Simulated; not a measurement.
# Work function of Ta(111): what the settings cost and change

How far do cutoff, k-mesh and smearing move the work function of Ta(111)?

Calculated with an electronic-structure code; plane-wave DFT, PBE, built-in PAW.

Experimental background.

For Ta (clean (111) face, a compiled value), “Anisotropic work function of elemental crystals” (2019, arxiv:1902.07811) quotes earlier work: work function (clean (111) face, a compiled value) 3.5 eV.

This is a report of a sequence of runs, with most program output left out.

## (1) Starting point

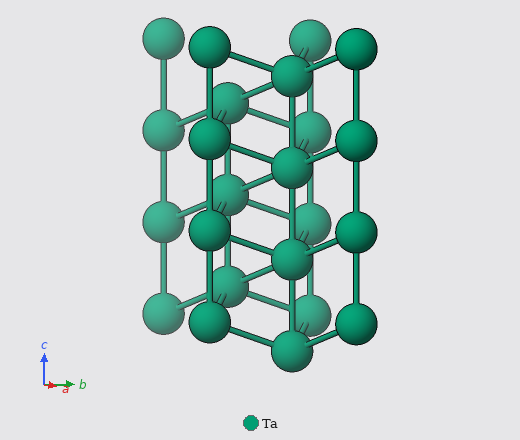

The cell as given, from the side, with the c axis up (tantalum teal). Some periodic images of atoms are drawn too.

The cell holds 11 atoms: 11 Ta. Its edges and angles: a = 4.681 Å, b = 4.681 Å, c = 27.555 Å, α = 90.0°, β = 90.0°, γ = 60.0°. Vacuum lies along c.

## (2) Slab, setting cutoff 200 eV

A work function rests on the faint tail of the density, so the SCF threshold is tight. The cutoff is raised first; then mesh and smearing are varied at the default cutoff.

input.yaml

```yaml
crystal:
  lattice:
    - [4.6810468915, 0.0, 0.0]
    - [2.3405234457, 4.0539055243, 0.0]
    - [0.0, 0.0, 27.5551469551]
  atoms:
    - { symbol: Ta, position: [0.6666666667, 0.6666666667, 0.3266177464] }
    - { symbol: Ta, position: [0.0, 0.0, 0.3612941971] }
    - { symbol: Ta, position: [0.3333333333, 0.3333333333, 0.3959706478] }
    - { symbol: Ta, position: [0.6666666667, 0.6666666667, 0.4306470986] }
    - { symbol: Ta, position: [0.0, 0.0, 0.4653235493] }
    - { symbol: Ta, position: [0.3333333333, 0.3333333333, 0.5] }
    - { symbol: Ta, position: [0.6666666667, 0.6666666667, 0.5346764507] }
    - { symbol: Ta, position: [0.0, 0.0, 0.5693529014] }
    - { symbol: Ta, position: [0.3333333333, 0.3333333333, 0.6040293522] }
    - { symbol: Ta, position: [0.6666666667, 0.6666666667, 0.6387058029] }
    - { symbol: Ta, position: [0.0, 0.0, 0.6733822536] }
kpoints:
  mp_grid: { grid: [10, 10, 1] }
hamiltonian:
  xc: pbe
scf:
  occupations: { method: fermi_dirac, width: 0.1 }
  convergence: { dr2_threshold: 1.0e-09 }
efield:
  axis: 3
  dipole_correction: true
  ramp_position: 0.97
  ramp_width: 0.06
basis:
  ecutwfc: "200 eV"
output:
  write_potential: true
  write_density: true
  volumetric_format: npy
  elf: true
```

Started as:

```console
$ dft run input.yaml --threads 2 --pin off --max-ram 3072MiB --backend cpu --events-out ev --progress --plain --runs-dir out
```

Run time: 64 s. Hardware: 2 threads of Arm Neoverse N1, shared host; peak memory 0.55 GiB.

Numbers from this step:

```
energy at zero smearing   : -109233.5449 eV
work function, upper face : 3.561 eV
```

Running mean over 0.9555 Å of the planar mean; the ramp of the sawtooth is left out. The electron's electrostatic potential energy less the Fermi level by z:

```csv
z (Å),electron's electrostatic potential energy less the Fermi level (eV)
4,3.55
6,3.49
8,0.478
10,-10.1
12,-10.1
14,-10.1
16,-10.1
18,-9.81
20,2.38
22,3.52
24,3.55
```

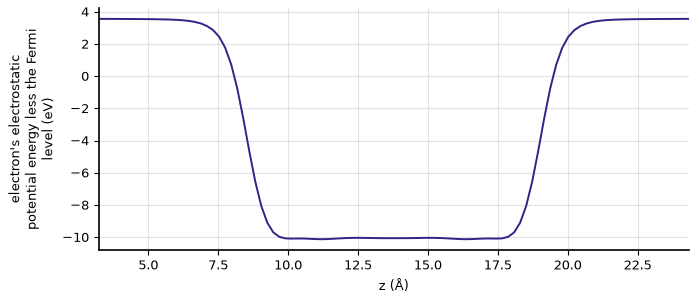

Electron's electrostatic potential energy less the Fermi level against z.

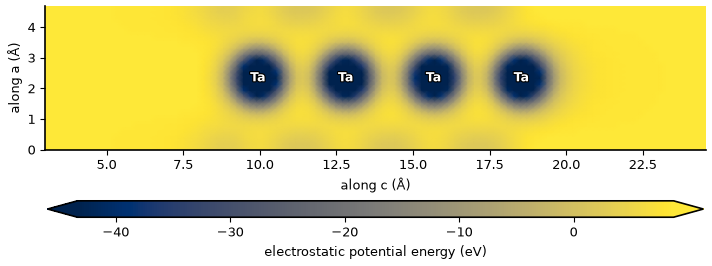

Electrostatic potential energy in the ca plane at fractional y = 0.000, with atoms of Ta within 0.2 Å of it. With pseudopotentials it is smooth inside the atoms' cores, unlike the true potential. The map starts off the cell's origin, so that atoms lie inside it. The far vacuum is left out of the map.

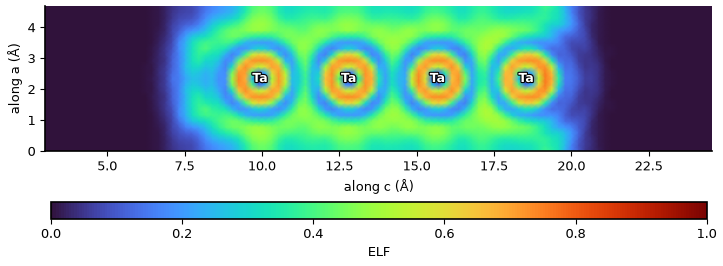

ELF in the ca plane at fractional y = 0.000, with atoms of Ta within 0.2 Å of it. It is the smooth field of the valence electrons, not physical close to the nuclei. The map starts off the cell's origin, so that atoms lie inside it. The far vacuum is left out of the map.

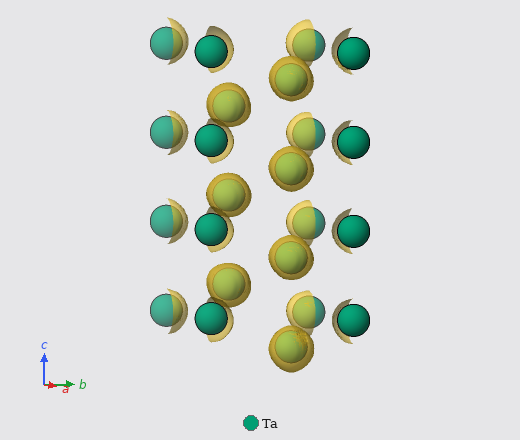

Surface of ELF = 0.68.

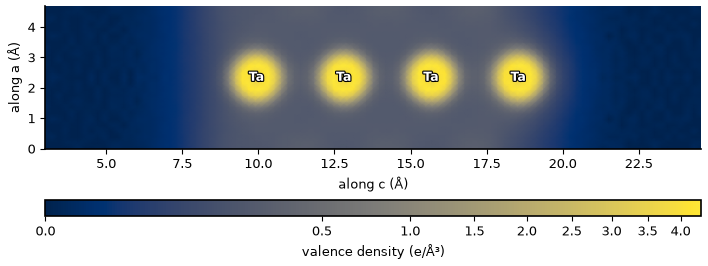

Valence density in the ca plane at fractional y = 0.000, with atoms of Ta within 0.2 Å of it. It is the smooth field of the valence electrons, not physical close to the nuclei. The map starts off the cell's origin, so that atoms lie inside it. The colour scale is stretched toward low values. The far vacuum is left out of the map.

The work function is 3.561 eV.

## (3) Run

Edit input.yaml of step 2 so:

```diff
@@ -30,3 +30,3 @@
 basis:
-  ecutwfc: "200 eV"
+  ecutwfc: "300 eV"
 output:
@@ -35,2 +35 @@
   volumetric_format: npy
-  elf: true
```

It took 95 s on 2 threads; peak memory 0.79 GiB; 2 min of CPU time.

The work function is 3.500 eV, -0.061 eV from the run “cutoff 200 eV”, at 1.8 times its CPU time.

## (4) Run

Edit input.yaml of step 3 so:

```diff
@@ -30,3 +30,3 @@
 basis:
-  ecutwfc: "300 eV"
+  ecutwfc: "420 eV"
 output:
```

The job ended after 2.3 min (2 threads; peak memory 1.1 GiB; 3.4 min of CPU time).

The work function is 3.500 eV, -0.061 eV from the run “cutoff 200 eV”, at 3.0 times its CPU time.

## (5) Slab

Edit input.yaml of step 4 so:

```diff
@@ -30,3 +30,3 @@
 basis:
-  ecutwfc: "420 eV"
+  ecutwfc: "600 eV"
 output:
```

Wall time 4.4 min (2 threads); peak memory 1.8 GiB.

The work function is 3.499 eV, -0.001 eV from the run “cutoff 420 eV”, at 1.7 times its CPU time.

## (6) Slab

Edit input.yaml of step 5 so:

```diff
@@ -18,3 +18,3 @@
 kpoints:
-  mp_grid: { grid: [10, 10, 1] }
+  mp_grid: { grid: [2, 2, 1] }
 hamiltonian:
@@ -29,4 +29,2 @@
   ramp_width: 0.06
-basis:
-  ecutwfc: "600 eV"
 output:
```

The job ended after 19 s (2 threads; peak memory 0.71 GiB).

The work function is 3.600 eV, +0.100 eV from the run “cutoff 420 eV”, at 0.087 times its CPU time.

## (7) Slab

Edit input.yaml of step 6 so:

```diff
@@ -18,3 +18,3 @@
 kpoints:
-  mp_grid: { grid: [2, 2, 1] }
+  mp_grid: { grid: [3, 3, 1] }
 hamiltonian:
```

The job ended after 40 s (2 threads; peak memory 0.76 GiB; 42 s of CPU time).

The work function is 3.549 eV, +0.049 eV from the run “cutoff 420 eV”, at 0.20 times its CPU time.

## (8) Slab

Edit input.yaml of step 7 so:

```diff
@@ -18,3 +18,3 @@
 kpoints:
-  mp_grid: { grid: [3, 3, 1] }
+  mp_grid: { grid: [7, 7, 1] }
 hamiltonian:
```

Wall time 1.7 min (2 threads); peak memory 0.95 GiB; 2 min of CPU time.

The work function is 3.497 eV, -0.003 eV from the run “cutoff 420 eV”, at 0.59 times its CPU time.

## (9) Run

Edit input.yaml of step 8 so:

```diff
@@ -18,3 +18,3 @@
 kpoints:
-  mp_grid: { grid: [7, 7, 1] }
+  mp_grid: { grid: [15, 15, 1] }
 hamiltonian:
```

The job ended after 5.1 min (2 threads; peak memory 1.6 GiB; 7 min of CPU time).

The work function is 3.500 eV, -0.000 eV from the run “cutoff 420 eV”, at 2.1 times its CPU time.

## (10) Run

Edit input.yaml of step 9 so:

```diff
@@ -18,3 +18,3 @@
 kpoints:
-  mp_grid: { grid: [15, 15, 1] }
+  mp_grid: { grid: [10, 10, 1] }
 hamiltonian:
@@ -22,3 +22,3 @@
 scf:
-  occupations: { method: fermi_dirac, width: 0.1 }
+  occupations: { method: gaussian, width: 0.05 }
   convergence: { dr2_threshold: 1.0e-09 }
```

The job ended after 2.4 min (2 threads; peak memory 1.2 GiB).

The work function is 3.432 eV, -0.068 eV from the run “cutoff 420 eV”, at 0.99 times its CPU time.

## (11) Slab

Edit input.yaml of step 10 so:

```diff
@@ -22,3 +22,3 @@
 scf:
-  occupations: { method: gaussian, width: 0.05 }
+  occupations: { method: methfessel_paxton, width: 0.2 }
   convergence: { dr2_threshold: 1.0e-09 }
```

Wall time 2.5 min (2 threads); peak memory 1.2 GiB.

The work function is 3.435 eV, -0.065 eV from the run “cutoff 420 eV”, at 0.95 times its CPU time.

## (12) Slab

Edit input.yaml of step 11 so:

```diff
@@ -22,3 +22,3 @@
 scf:
-  occupations: { method: methfessel_paxton, width: 0.2 }
+  occupations: { method: fermi_dirac, width: 0.3 }
   convergence: { dr2_threshold: 1.0e-09 }
```

Wall time 2.7 min (2 threads); peak memory 1.3 GiB; 3.9 min of CPU time.

The work function is 3.718 eV, +0.218 eV from the run “cutoff 420 eV”, at 1.1 times its CPU time.

## (13) Run

Edit input.yaml of step 12 so:

```diff
@@ -22,3 +22,3 @@
 scf:
-  occupations: { method: fermi_dirac, width: 0.3 }
+  occupations: { method: cold, width: 0.1 }
   convergence: { dr2_threshold: 1.0e-09 }
```

The job ended after 2.3 min (2 threads; peak memory 1.2 GiB; 3.4 min of CPU time).

The work function is 3.430 eV, -0.070 eV from the run “cutoff 420 eV”, at 1.00 times its CPU time.

## (14) The series together

Times are for 2 threads of Arm Neoverse N1, shared host. The series side by side:

```csv
no.,setting,"work function, upper face (eV)",time,memory (GiB)
1,cutoff 200 eV,3.561,64 s,0.55
2,cutoff 300 eV,3.500,95 s,0.79
3,cutoff 420 eV,3.500,2.3 min,1.1
4,cutoff 600 eV,3.499,4.4 min,1.8
5,mesh 2x2,3.600,19 s,0.71
6,mesh 3x3,3.549,40 s,0.76
7,mesh 7x7,3.497,1.7 min,0.95
8,mesh 15x15,3.500,5.1 min,1.6
9,Gaussian smearing 0.05 eV,3.432,2.4 min,1.2
10,methfessel_paxton smearing 0.2 eV,3.435,2.5 min,1.2
11,fermi_dirac smearing 0.3 eV,3.718,2.7 min,1.3
12,cold smearing 0.1 eV,3.430,2.3 min,1.2
```

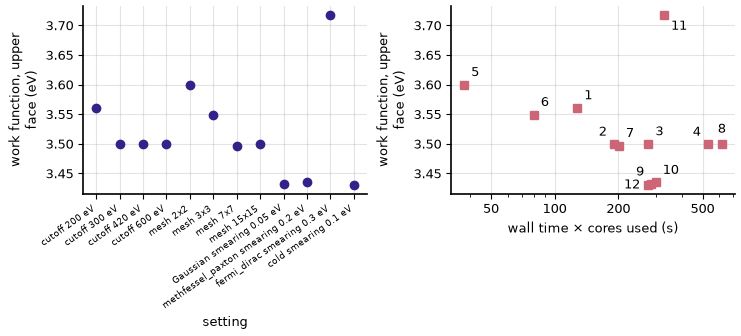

The series as plots; the last panel sets the first result against cost, with the runs numbered as in the table.

## (15) Varying the input

An input spoilt on purpose, to show how the run answers: it repeats the earlier run “cutoff 200 eV” with efield.ramp_position from 0.97 to 0.475, and scf.max_iter set to 80; its output block differs too.

Edit input.yaml of step 13 so:

```diff
@@ -22,4 +22,5 @@
 scf:
-  occupations: { method: cold, width: 0.1 }
+  occupations: { method: fermi_dirac, width: 0.1 }
   convergence: { dr2_threshold: 1.0e-09 }
+  max_iter: 80
 efield:
@@ -27,4 +28,6 @@
   dipole_correction: true
-  ramp_position: 0.97
+  ramp_position: 0.475
   ramp_width: 0.06
+basis:
+  ecutwfc: "200 eV"
 output:
```

The job ended after 0.68 s (2 threads; peak memory 0.29 GiB).

The program refused the input before any cycle.

The program's message: “Error: efield: ion 4 (Ta) at fractional coordinate 0.4653 along the field axis lies inside the sawtooth ramp with 2 of the planes that the density is read on at each end, [0.4594, 0.5506] — the ramp m …”

The fault put into the input: the ramp among the atoms.

## (16) Results

- work function, cutoff 420 eV: 3.500 eV
- work function, cutoff 600 eV: 3.499 eV
- work function, fermi_dirac smearing 0.3 eV: 3.718 eV
- work function, cold smearing 0.1 eV: 3.430 eV

**Reading.** The run at the highest cutoff gives 3.50 eV, and the settings tried spread the value from 3.43 to 3.72 eV. Against 600 eV, a cutoff of 200 eV is off by +0.062 eV. Against 600 eV, a cutoff of 420 eV is off by +0.001 eV. Against the finest mesh, 15 points along a, the coarser ones are off by +0.10 (2), +0.05 (3) and -0.00 (7) eV. The smearing schemes and widths spread it over 0.29 eV. The ladder's slabs use the tabulated experimental lattice constant (two decimals; a low-temperature value for the alkali metals). This open face is not relaxed here, and relaxation moves such faces by up to a few tenths of an eV. In 1 run of the series (cutoff 200 eV) the program warns that electrons reach the sawtooth's ramp, which makes dipole and work function less sure.

Comparison with the measured values:

| quantity | measured | cutoff 600 eV |
| --- | --- | --- |
| work function (clean (111) face, a compiled value) (eV) | 3.5 | 3.50 (-0.00 eV) |

Measured values from arxiv:1902.07811 (2019).

Verdict: The work function matches within 0.05 %: good agreement. The grades are ours: good and fair within 3 and 7 % for the work function. No cell relaxation is part of this session.

[Logs are printed without paths, hosts, clocks, repeated set-up lines and the standing remarks that a program may print on its own settings, such as how far it seeks lower states.]

[Hosts, paths, dates, database ids (printed as entryN), source tags and the programs' standing remarks are cut or masked in the printed files.]

[Maps of the electrostatic potential energy from the program leave out the sawtooth potential of an applied field or a dipole correction, so their vacuum need not be flat; planar profiles and work functions include it.]
